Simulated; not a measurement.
# Valence photoemission of 1T-NbTe₂ bilayer: which shell makes which peak

1T-NbTe₂ bilayer; a = 3.720 Å in the plane. An LDA calculation by the program (a plane-wave cutoff of 420 eV and 12 × 12 × 1 k-points). Each shell's density of states is weighted with its atomic cross section and broadened (Gaussian of 0.3 eV, Lorentzian of 0.05 eV growing by 0.08 eV per eV of depth). Atoms further below the surface count less.

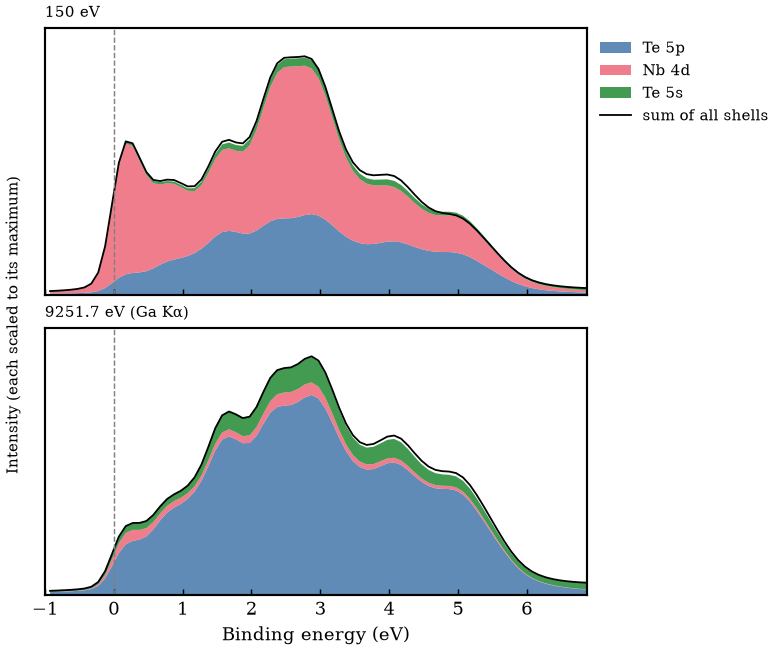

At 150 eV the plotted intensity is a mix of Nb 4d (59 %) and Te 5p (36 %). At 9251.7 eV the plotted intensity is mainly Te 5p (83 %) with Te 5s (11 %). The share of Te 5p grows the most on going to the higher photon energy. Between 150 and 9251.7 eV the cross section per electron falls by a factor of 41000 for Nb 4d and of 1300 for Te 5p. Another strong line lies outside the plot: Te 5s at 11.1 eV.

Kohn–Sham levels stand in for ionisation energies here, which is an approximation. The run has no spin–orbit coupling, which matters for Te. The real material distorts into a charge-density wave below some temperature, which this small cell can't hold.

Cost of the run (SCF, states at listed k-points, fields at the nuclei and DOS, LDA, NbTe2, 6 atoms, k-mesh 12×12×1, cutoff 420 eV): 7.1 s of wall time on 4 threads of Intel Xeon 6975P-C (Granite Rapids), shared host.
